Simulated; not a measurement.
# Bands by layer and vacuum level of bilayer GeS2, part 2 of 3

Wanted: the bands by layer, the work function or ionisation potential, and valence spectra of bilayer GeS2.

DFT, PBEsol, plane-wave PAW, default files, scalar-relativistic.

So far, gap on the k-mesh (eV): step 3 (relaxation) 1.20.

## (4) Layer-resolved bands, DOS and potential

This is the main run. States are solved along the surface zone's path and weighed by where they lie along the normal, since photoemission sees the top layers.

The input, input.yaml:

```yaml
crystal:
  lattice:
    - [3.48734955, 0.0, 0.0]
    - [0.0, 3.48734955, 0.0]
    - [0.0, 0.0, 23.5001846401]
  atoms:
    - { symbol: S, position: [0.5, 0.0, 0.6699796328] }
    - { symbol: Ge, position: [0.5, 0.5, 0.6099878731] }
    - { symbol: S, position: [0.0, 0.5, 0.5499375558] }
    - { symbol: S, position: [0.5, 0.0, 0.4500624442] }
    - { symbol: Ge, position: [0.0, 0.0, 0.3900121269] }
    - { symbol: S, position: [0.0, 0.5, 0.3300203672] }
kpoints:
  mp_grid: { grid: [8, 8, 1] }
scf:
  occupations: { method: fermi_dirac, width: 0.02 }
  n_extra_bands: 8
hamiltonian:
  xc: pbesol
  pseudopotentials: { kind: paw }
output:
  forces: true
  write_potential: true
  volumetric_format: []
  efg: { contact_densities: true }
  dos:
    projected: true
    de: 0.05
    e_range: [-30, 12]
    method: { smearing: { sigma: 0.12, scheme: gaussian } }
  eigenstates:
    kpoints:
      - [0.5, 0.5, 0.0]
      - [0.475, 0.475, 0.0]
      - [0.45, 0.45, 0.0]
      - [0.425, 0.425, 0.0]
      - [0.4, 0.4, 0.0]
      - [0.375, 0.375, 0.0]
      # [... 40 more points ...]
      - [0.5, 0.42857143, 0.0]
      - [0.5, 0.46428571, 0.0]
    e_range: [-8.0, 6.0]
    unfold:
      supercell_matrix: [[1, 0, 0], [0, 1, 0], [0, 0, 1]]
      layers:
        axis: 3
        edges: [0.148935, 0.408826, 0.45516, 0.54484, 0.591174, 0.851065]
```

Launch:

```bash
$ dft run input.yaml --threads 2 --pin off --max-ram 4096MiB --backend cpu --events-out ev --progress --plain --runs-dir out
```

Numbers of over 12 decimals in the logs are rounded to 6 here.

Output:

```text
[...]
Crystal: 6 atoms, lattice volume = 285.800 Å³
Basis set: ecut = 420 eV, 5539 PW (Γ), exchange–correlation on 48×48×320 points (8 copies of the dense FFT grid, shifted against one another)
Bands: 34, of which v1, the nominal top of the filled ones, is band 26 counted from 1 (25 counted from 0)
Symmetry: 8 space group operations
[...]
k-points: 25 of 64
[...]
SCF iter   1: F=—  HF=-12048.295625 eV  |F-HF|=—  |Δ(HF+E_count)|=         —  Δρ=2.70e-3  dr2=3.36e-2  ethr=1.77e-3  ⟨swp⟩=7.9  Hψ=4233  notcnv=0  defer=2
[...]
SCF iter   7: F=-12048.287282 eV  HF=-12048.287282 eV  |F-HF|=1.08e-7  |Δ(HF+E_count)|=   3.79e-7  Δρ=3.84e-6  dr2=3.53e-8  ethr=1.92e-10  ⟨swp⟩=15.2  Hψ=6865  notcnv=0
SCF 1 converged in 7 iterations: F = -12048.287282 eV  dr2 = 3.53e-8
[...]
WARN: The input density's exchange-correlation potential varies sharply where the density is thin. Do not read a vacuum level from v_tot or v_xc, or from such a field of the output density. On a cell that repeats whose density bears no net charge and no dipole along the vacuum's axis use v_es (v_loc + v_h of the components); under efield.dipole_correction with no amplitude use v_es + v_field, which holds any external [...]
SCF converged after 7 iterations
Free energy (F): -12048.287282 eV
[...]
Internal energy: -12048.287282 eV  (E = F + TS)
E sigma→0 (E₀):  -12048.287282 eV
Fermi energy:    0.192432 eV
[...]
--- Forces (eV/Å), atoms counted from 1 ---
  atom   1  S      0.00000000     0.00000000     0.05311458
  atom   2  Ge     0.00000000     0.00000000     0.04779414
  atom   3  S      0.00000000     0.00000000     0.01615281
  atom   4  S      0.00000000     0.00000000    -0.01615281
  atom   5  Ge     0.00000000     0.00000000    -0.04779414
  atom   6  S      0.00000000     0.00000000    -0.05311458
  max |Σ_I F_I| component: 0.00e0 eV/Å
--- PAW observables at the nuclei: V_zz in 10²¹ V/m², potentials from the cell's mean, atoms counted from 1 ---
  atom   1  S  V_zz =   -20.516422   η = 0.4874   by run symmetry: allowed
            electrostatic potential = -1625.145141 V   contact ρ = 19703.895716 e/Å³
  atom   2  Ge V_zz =    +0.519431   η = 0.4149   by run symmetry: allowed
            electrostatic potential = -4311.120005 V   contact ρ = 209835.855098 e/Å³
  atom   3  S  V_zz =   -20.183661   η = 0.4600   by run symmetry: allowed
            electrostatic potential = -1625.075807 V   contact ρ = 19704.703024 e/Å³
  atom   4  S  V_zz =   -20.183661   η = 0.4600   by run symmetry: allowed
            electrostatic potential = -1625.075807 V   contact ρ = 19704.703024 e/Å³
  atom   5  Ge V_zz =    +0.519431   η = 0.4149   by run symmetry: allowed
            electrostatic potential = -4311.120005 V   contact ρ = 209835.855098 e/Å³
  atom   6  S  V_zz =   -20.516422   η = 0.4874   by run symmetry: allowed
            electrostatic potential = -1625.145141 V   contact ρ = 19703.895716 e/Å³
--- Band table (eV; the first three rows and the last of 25) ---
  k-point 0: bands = [... 22 lower, -1.2508, -0.9162, -0.7707, -0.5901, 0.7775, 1.2182, 1.4901, 1.5855, ... 4 higher]
  k-point 1: bands = [... 22 lower, -1.6597, -1.0026, -0.8489, -0.7280, 1.0519, 1.5336, 2.2862, 2.4783, ... 4 higher]
  k-point 2: bands = [... 22 lower, -2.2502, -1.4631, -0.6773, -0.6170, 1.1008, 1.6472, 3.5439, 3.7246, ... 4 higher]
  k-point 24: bands = [... 22 lower, -3.4507, -3.4507, -2.3032, -2.3032, 1.5237, 1.5237, 2.2197, 2.2197, ... 4 higher]
```

Elapsed: 15 s, on 2 threads of Arm Neoverse V2, shared host; peak memory 0.65 GiB.

Numbers from this step:

* free energy: -12048.2873 eV
* Fermi energy: 0.1924 eV
* gap on the k-mesh: 1.196 eV
* zero of energy: valence-band maximum
* share of occupied states in no projected shell: 0.0057 of the occupied states in the window
* ionisation potential, upper face: 5.666 eV
* upper vacuum level less the lowest empty level (Kohn–Sham affinity): 4.469 eV
* ionisation potential, lower face: 5.666 eV

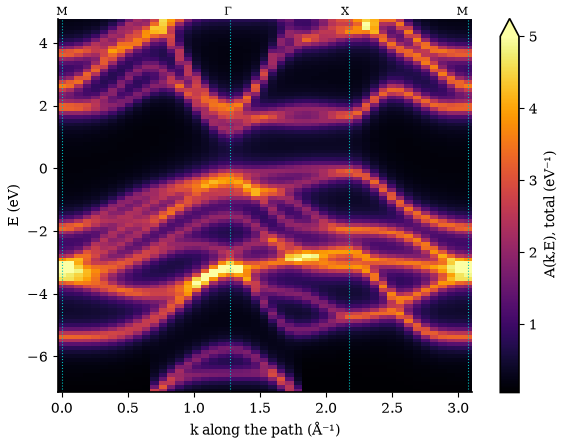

A(k,E), total over k along the path and E. Zero: valence-band maximum.

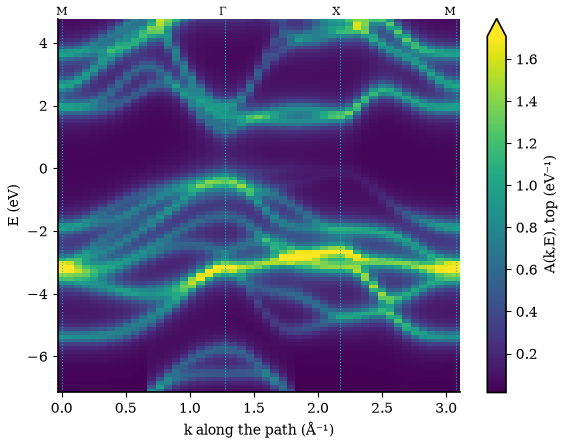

A(k,E), top over k along the path and E. Zero: valence-band maximum.

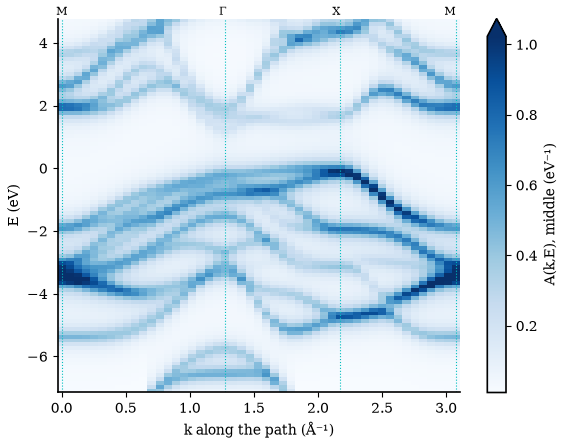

A(k,E), middle over k along the path and E. Zero: valence-band maximum.

Peaks of A(k,E) at the labelled points: for each region the eleven nearest the zero at most, each over 6 % of that point's highest, and the highest may be left out; weight and spread sum the levels within three half widths or 0.3 eV, so near peaks share levels. Peaks of the spectral function, the first 40 of 64 rows:

| point | weight on | E (eV) | A (1/eV) | weight near the peak | rms spread of levels (eV) |
| --- | --- | --- | --- | --- | --- |
| M | total | -5.37 | 3.285 | 2 | 0 |
| M | total | -3.15 | 6.155 | 6 | 0.2 |
| M | total | -1.89 | 3.427 | 2 | 0 |
| M | total | 1.95 | 3.501 | 2 | 0 |
| M | total | 2.63 | 3.572 | 2 | 0 |
| M | total | 3.65 | 3.376 | 2 | 0 |
| M | top | -5.37 | 0.849 | 0.515 | 0 |
| M | top | -3.19 | 1.973 | 1.75 | 0.181 |
| M | top | -1.89 | 0.986 | 0.575 | 0 |
| M | top | 1.95 | 1.028 | 0.589 | 0 |
| M | top | 2.63 | 1.025 | 0.572 | 0 |
| M | top | 3.65 | 1.009 | 0.599 | 0 |
| M | middle | -5.37 | 0.479 | 0.286 | 0 |
| M | middle | -3.51 | 1.369 | 1.281 | 0.211 |
| M | middle | -1.89 | 0.625 | 0.364 | 0 |
| M | middle | 1.95 | 0.844 | 0.499 | 0 |
| M | middle | 2.63 | 0.602 | 0.329 | 0 |
| M | middle | 3.65 | 0.344 | 0.193 | 0 |
| Γ | total | -6.55 | 1.73 | 1 | 0 |
| Γ | total | -5.77 | 1.752 | 1 | 0 |
| Γ | total | -3.17 | 5.457 | 5 | 0.24 |
| Γ | total | -2.69 | 2.6 | 4 | 0.219 |
| Γ | total | -1.53 | 2.024 | 1 | 0 |
| Γ | total | -0.39 | 3.933 | 4 | 0.242 |
| Γ | total | 1.21 | 2.224 | 2 | 0.22 |
| Γ | total | 1.93 | 3.676 | 3 | 0.156 |
| Γ | top | -6.55 | 0.49 | 0.28 | 0 |
| Γ | top | -5.77 | 0.575 | 0.332 | 0 |
| Γ | top | -3.17 | 1.753 | 1.46 | 0.225 |
| Γ | top | -2.69 | 0.754 | 1.323 | 0.216 |
| Γ | top | -1.53 | 0.566 | 0.286 | 0 |
| Γ | top | -0.43 | 1.321 | 1.05 | 0.166 |
| Γ | top | 1.21 | 0.679 | 0.683 | 0.219 |
| Γ | top | 1.67 | 0.932 | 1.166 | 0.312 |
| Γ | top | 1.93 | 0.956 | 0.862 | 0.169 |
| Γ | middle | -6.55 | 0.526 | 0.314 | 0 |
| Γ | middle | -5.77 | 0.378 | 0.213 | 0 |
| Γ | middle | -3.31 | 0.49 | 0.391 | 0.141 |
| Γ | middle | -2.67 | 0.462 | 0.415 | 0.226 |
| Γ | middle | -1.53 | 0.533 | 0.286 | 0 |

The DOS has structure finer than the step of the table below, so its rows give means over 2.5 eV, whole bins alone (the curve runs from -27.0 to 4.79 eV). Peaks (eV: height): total -25.11: 83.4; S 3p -3.71: 5.11, -3.11: 4.70, -1.91: 5.58, -0.51: 4.55; S 3s -13.81: 1.69, -12.41: 7.22; Ge 4p -12.41: 1.93, -3.71: 1.68, 3.69: 1.68, 4.19: 3.06; Ge 4s -14.31: 0.589, -13.81: 0.757, -8.11: 1.09, 2.29: 1.52.

Table of DOS by E, zero at the valence-band maximum; means over each step; values in states/eV/cell:

| E (eV) | total | S 3p | S 3s | Ge 4p | Ge 4s | Ge 3d |
| --- | --- | --- | --- | --- | --- | --- |
| -25.0 | 8.00 | 0.00751 | 0.00566 | 6.7e-4 | 6.9e-5 | 7.99 |
| -22.5 | 0 | 0 | 0 | 0 | 0 | 0 |
| -20.0 | 0 | 0 | 0 | 0 | 0 | 0 |
| -17.5 | 0 | 0 | 0 | 0 | 0 | 0 |
| -15.0 | 0.776 | 0.0488 | 0.435 | 0.0601 | 0.228 | 4.6e-4 |
| -12.5 | 2.42 | 0.0617 | 1.75 | 0.439 | 0.161 | 0.00561 |
| -10.0 | 0.178 | 0.0627 | 0.0173 | 0.00348 | 0.0928 | 1.2e-4 |
| -7.5 | 1.34 | 0.481 | 0.285 | 0.108 | 0.448 | 6.7e-4 |
| -5.0 | 2.28 | 1.43 | 0.157 | 0.626 | 0.0401 | 0.00121 |
| -2.5 | 4.24 | 3.51 | 0.137 | 0.502 | 0.0255 | 0.00359 |
| 0.0 | 1.57 | 1.52 | 0.0106 | 0.0215 | 0.00477 | 9.4e-4 |
| 2.5 | 2.26 | 0.963 | 0.136 | 0.457 | 0.494 | 6.1e-4 |

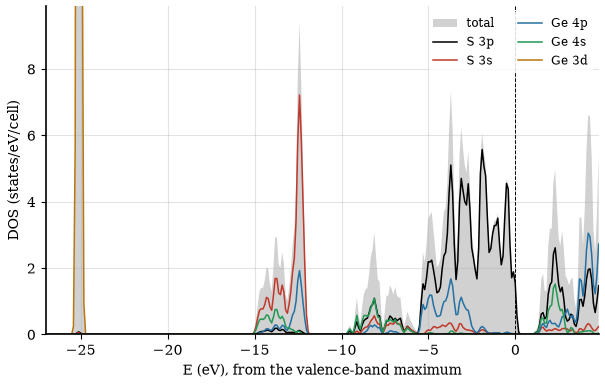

DOS against E. The peaks of deep states run off the scale.

Sums over each group's atoms; a table of it gives point samples, which can step over narrow peaks. DOS of the group against E, zero at the valence-band maximum; 7 of 12 lines; values in states/eV:

| E (eV) | other layers: S 3p | layer 1: S 3p | layer 3: S 3p | other layers: S 3s | layer 2: Ge 4p | other layers: Ge 4p | layer 1: S 3s |
| --- | --- | --- | --- | --- | --- | --- | --- |
| -25.0 | 0.0172 | 0.00854 | 0.00865 | 0.0116 | 0.00146 | 0.00146 | 0.00577 |
| -22.5 | 0 | 0 | 0 | 0 | 0 | 0 | 0 |
| -20.0 | 0 | 0 | 0 | 0 | 0 | 0 | 0 |
| -17.5 | 0 | 0 | 0 | 0 | 0 | 0 | 0 |
| -15.0 | 0.00471 | 0.00300 | 0.00171 | 0.0669 | 0.00258 | 0.00258 | 0.0278 |
| -12.5 | 0.0439 | 0.0184 | 0.0255 | 2.63 | 0.720 | 0.720 | 1.30 |
| -10.0 | 0 | 0 | 0 | 0 | 0 | 0 | 0 |
| -7.5 | 0.116 | 0.0553 | 0.0611 | 0.0825 | 0.0159 | 0.0159 | 0.0427 |
| -5.0 | 1.03 | 0.349 | 0.685 | 0.0595 | 0.537 | 0.537 | 0.0333 |
| -2.5 | 1.42 | 0.786 | 0.638 | 0.0500 | 0.148 | 0.148 | 0.0218 |
| 0.0 | 0.604 | 0.310 | 0.294 | 4.1e-5 | 0.00586 | 0.00586 | 1.4e-5 |
| 2.5 | 0.822 | 0.404 | 0.418 | 0.0717 | 0.155 | 0.155 | 0.0310 |

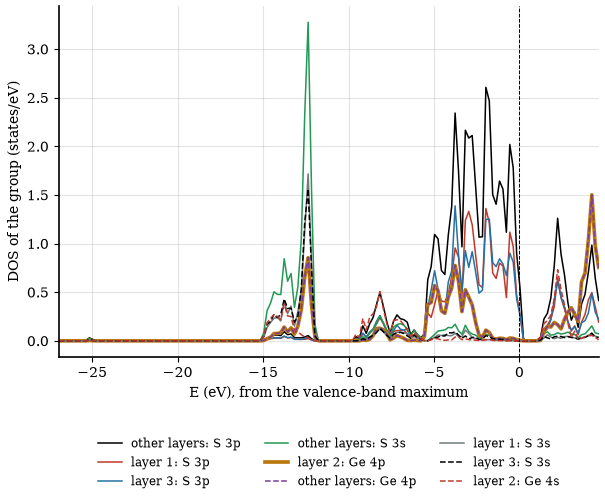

DOS of the group, plotted against E.

Simulated valence spectra by photon energy, shown to 13 eV, since a deeper line would dwarf them at some energies; the 100 % can be that line's tail at the edge; this run's widths, added to any smearing of the DOS itself: Gaussian 0.1 eV, Lorentzian 0.1 eV plus 0.03 an eV of depth. Table of intensity by binding energy, zero at the valence-band maximum; values in % of the maximum within 13 eV:

| binding energy (eV) | 150 eV | 1486.7 eV | 5950 eV | 8047.8 eV |
| --- | --- | --- | --- | --- |
| -1 | 1.98 | 0.785 | 0.350 | 0.314 |
| 0 | 29.5 | 9.96 | 3.18 | 2.49 |
| 1 | 65.8 | 23.2 | 8.06 | 6.52 |
| 2 | 89.6 | 33.3 | 13.3 | 11.2 |
| 3 | 94.6 | 41.7 | 20.8 | 18.4 |
| 4 | 64.3 | 35.6 | 20.7 | 18.8 |
| 5 | 41.8 | 25.3 | 15.0 | 13.7 |
| 6 | 10.9 | 9.04 | 9.05 | 9.40 |
| 7 | 19.8 | 19.6 | 22.4 | 23.8 |
| 8 | 27.0 | 27.8 | 33.1 | 35.4 |
| 9 | 12.3 | 12.4 | 15.5 | 16.9 |
| 10 | 4.64 | 3.76 | 3.69 | 3.83 |
| 11 | 6.20 | 5.81 | 5.43 | 5.46 |
| 12 | 35.7 | 45.2 | 44.8 | 44.8 |

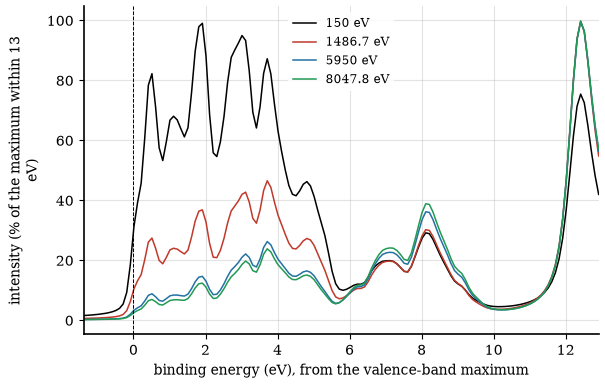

Intensity, plotted against binding energy.

Maxima picked by a test of local sharpness, so broad peaks and shoulders can be missing; peaks within 0.45 eV of a curve's cut are left out. Valence peaks, by row, the first 40 of 42 rows:

| photon energy (eV) | binding energy (eV) | height (% of the maximum within 13 eV) | main shell | its share (%) |
| --- | --- | --- | --- | --- |
| 150 | 25.09 | 2382 | Ge 3d | 99.98 |
| 150 | 13.64 | 34.33 | S 3s | 69.28 |
| 150 | 12.44 | 75.57 | S 3s | 86.83 |
| 150 | 8.139 | 29.38 | S 3p | 49.19 |
| 150 | 7.139 | 19.93 | S 3p | 46.76 |
| 150 | 4.789 | 46.33 | S 3p | 82.2 |
| 150 | 3.689 | 87.34 | S 3p | 86.72 |
| 150 | 3.039 | 95.33 | S 3p | 89.76 |
| 150 | 1.889 | 100 | S 3p | 95.59 |
| 150 | 1.089 | 68.21 | S 3p | 96.69 |
| 150 | 0.4887 | 83.53 | S 3p | 97.87 |
| 1487 | 25.09 | 725.9 | Ge 3d | 99.93 |
| 1487 | 13.64 | 45.21 | S 3s | 71.16 |
| 1487 | 12.44 | 100 | S 3s | 87.66 |
| 1487 | 8.139 | 30.47 | Ge 4s | 43.98 |
| 1487 | 7.139 | 19.79 | S 3s | 39.83 |
| 1487 | 4.839 | 27.36 | S 3p | 46.8 |
| 1487 | 3.739 | 46.65 | S 3p | 54.4 |
| 1487 | 3.089 | 42.99 | S 3p | 61.97 |
| 1487 | 1.889 | 37.22 | S 3p | 83.73 |
| 1487 | 1.089 | 24.07 | S 3p | 90.28 |
| 1487 | 0.4887 | 27.83 | S 3p | 94.23 |
| 5950 | 25.09 | 118.8 | Ge 3d | 99.63 |
| 5950 | 13.69 | 50.68 | S 3s | 64.78 |
| 5950 | 12.44 | 100 | S 3s | 90.03 |
| 5950 | 8.139 | 36.52 | Ge 4s | 64.39 |
| 5950 | 7.139 | 22.74 | Ge 4s | 57.04 |
| 5950 | 4.789 | 16.5 | Ge 4p | 38.28 |
| 5950 | 3.739 | 26.36 | Ge 4p | 33.7 |
| 5950 | 3.139 | 22.2 | S 3p | 34.25 |
| 5950 | 1.889 | 14.82 | S 3p | 61.98 |
| 5950 | 0.4887 | 8.957 | S 3p | 86.14 |
| 8048 | 25.09 | 77.45 | Ge 3d | 99.44 |
| 8048 | 13.69 | 52.65 | S 3s | 62.58 |
| 8048 | 12.44 | 100 | S 3s | 90.34 |
| 8048 | 8.139 | 39.22 | Ge 4s | 68.08 |
| 8048 | 7.139 | 24.21 | Ge 4s | 60.85 |
| 8048 | 4.789 | 15.15 | Ge 4p | 37.41 |
| 8048 | 3.739 | 23.93 | Ge 4p | 33.28 |
| 8048 | 3.139 | 19.86 | S 3s | 34.33 |

From the valence-band maximum. Table of planar mean, electrostatic potential by z:

| z (Å) | planar mean, electrostatic potential (eV) |
| --- | --- |
| 0 | 5.67 |
| 2 | 5.67 |
| 4 | 5.67 |
| 6 | 5.53 |
| 8 | -4.48 |
| 10 | -3.99 |
| 12 | 3.30 |
| 14 | -5.32 |
| 16 | -3.23 |
| 18 | 5.64 |
| 20 | 5.67 |
| 22 | 5.67 |

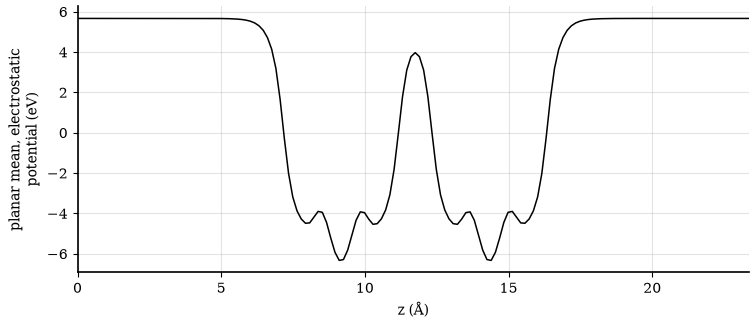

Planar mean, electrostatic potential against z.

The intensity has structure finer than the step of the table below, so its rows give means over 2 eV, whole bins alone (the curve runs from -27.0 to 1.39 eV). Peaks (eV: height): S K-beta -1.8: 99.9; S K-beta, E along x -0.6: 105; S K-beta, E along y -1.4: 106; S K-beta, E along z -3.0: 129; S L2,3 -12.4: 99.6.

Shapes are the site's partial DOS without matrix elements, which overweights lines from ligand s bands. The intensity by emission energy less the core level's binding energy, zero at the valence-band maximum; means over each step; 7 of 10 lines; values in % of the unpolarised maximum:

| emission energy less the core level's binding energy (eV) | S K-beta | S K-beta, E along x | S K-beta, E along y | S K-beta, E along z | S L2,3 | Ge K-beta valence | Ge K-beta valence, E along x |
| --- | --- | --- | --- | --- | --- | --- | --- |
| -26 | 0.247 | 0.237 | 0.236 | 0.267 | 0.204 | 0.878 | 0.855 |
| -24 | 0.251 | 0.243 | 0.242 | 0.268 | 0.203 | 1.13 | 1.10 |
| -22 | 0.202 | 0.198 | 0.198 | 0.211 | 0.182 | 1.52 | 1.48 |
| -20 | 0.254 | 0.246 | 0.246 | 0.270 | 0.297 | 2.28 | 2.22 |
| -18 | 0.363 | 0.342 | 0.341 | 0.405 | 0.620 | 4.00 | 3.92 |
| -16 | 0.787 | 0.637 | 0.634 | 1.09 | 3.20 | 9.71 | 9.80 |
| -14 | 2.82 | 2.24 | 2.22 | 4.01 | 33.2 | 30.9 | 29.7 |
| -12 | 2.13 | 1.90 | 1.87 | 2.61 | 50.3 | 41.5 | 36.6 |
| -10 | 4.01 | 4.92 | 4.81 | 2.28 | 2.87 | 18.8 | 15.6 |
| -8 | 14.3 | 16.7 | 16.2 | 10.1 | 8.99 | 24.4 | 18.5 |
| -6 | 21.8 | 21.0 | 20.5 | 23.8 | 5.36 | 49.2 | 46.1 |
| -4 | 73.4 | 62.1 | 67.7 | 90.5 | 7.47 | 93.7 | 104 |
| -2 | 94.5 | 93.3 | 91.3 | 98.9 | 3.31 | 50.5 | 61.1 |
| 0 | 45.6 | 61.1 | 57.4 | 18.2 | 0.402 | 15.0 | 18.4 |

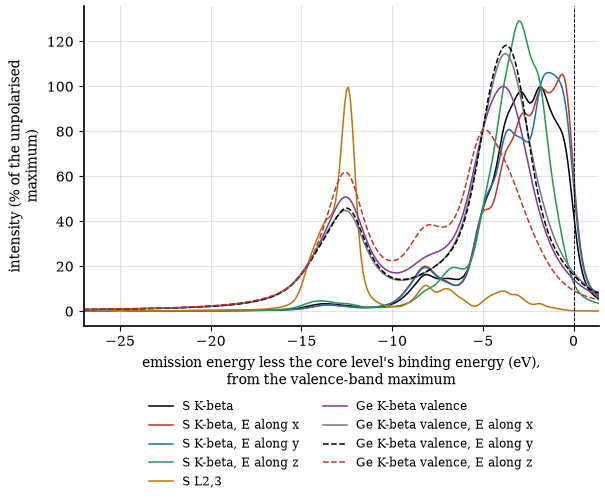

Intensity against emission energy less the core level's binding energy.

Sums over each group's atoms; left-over states aren't shared out by site. Site centres, by row:

| group | element | shell | occupied states | centre of occupied part (eV) | centre up to the window's top (eV) |
| --- | --- | --- | --- | --- | --- |
| layer 1 | S | 3s | 1.744 | -11.41 | -10.31 |
| layer 1 | S | 3p | 4.456 | -3.046 | -1.93 |
| layer 2 | Ge | 4s | 1.246 | -10.06 | -5.745 |
| layer 2 | Ge | 4p | 2.2 | -6.646 | -2.1 |
| layer 2 | Ge | 3d | 9.997 | -25.07 | -25.06 |
| layer 3 | S | 3s | 1.75 | -11.42 | -10.35 |
| layer 3 | S | 3p | 4.444 | -3.191 | -2.093 |
| other layers | S | 3s | 3.494 | -11.41 | -10.33 |
| other layers | S | 3p | 8.901 | -3.119 | -2.011 |
| other layers | Ge | 4s | 1.246 | -10.06 | -5.745 |
| other layers | Ge | 4p | 2.2 | -6.646 | -2.1 |
| other layers | Ge | 3d | 9.997 | -25.07 | -25.06 |

Recipe: projected DOS times atomic cross section and asymmetry factor (linear light, 54.7° from the polarisation), occupied states only, Fermi edge at 20 K, a Lorentzian width of 0.1 eV growing by 0.03 eV per eV of binding energy, and a resolution of 0.1 eV. Each atom is damped by exp[−depth/(λ cos θ)], θ = 60° from the normal, λ from the universal curve. Curves are cut 10 eV under the photon energy, above any shell that the free atom's threshold puts out of reach, or at the lower edge of the window: 27 eV at 150 eV, 27 eV at 1486.7 eV, 27 eV at 5950 eV and 27 eV at 8047.8 eV. Matrix elements of the solid and inelastic losses aren't modelled, nor non-dipole terms, which matter above 3 keV.

Share of each shell in the spectrum's area (%), by photon energy:

| shell | 150 eV | 1486.7 eV | 5950 eV | 8047.8 eV |
| --- | --- | --- | --- | --- |
| S 3s | 3.6 | 13.2 | 37.4 | 42.3 |
| S 3p | 9.8 | 8.7 | 7.1 | 6.1 |
| Ge 4s | 0.5 | 3.5 | 17.1 | 21.9 |
| Ge 4p | 0.4 | 3.0 | 6.2 | 6.2 |
| Ge 3d | 85.8 | 71.5 | 32.2 | 23.6 |

(Continued in part 3 of 3.)

[Logs are printed without paths, hosts, clocks, repeated set-up lines and the standing remarks that a program may print on its own settings, such as how far it seeks lower states.]

[Hosts, paths, dates, database ids (printed as entryN), source tags and the programs' standing remarks are cut or masked in the printed files.]

[Maps of the electrostatic potential energy from the program leave out the sawtooth potential of an applied field or a dipole correction, so their vacuum need not be flat; work functions include it.]
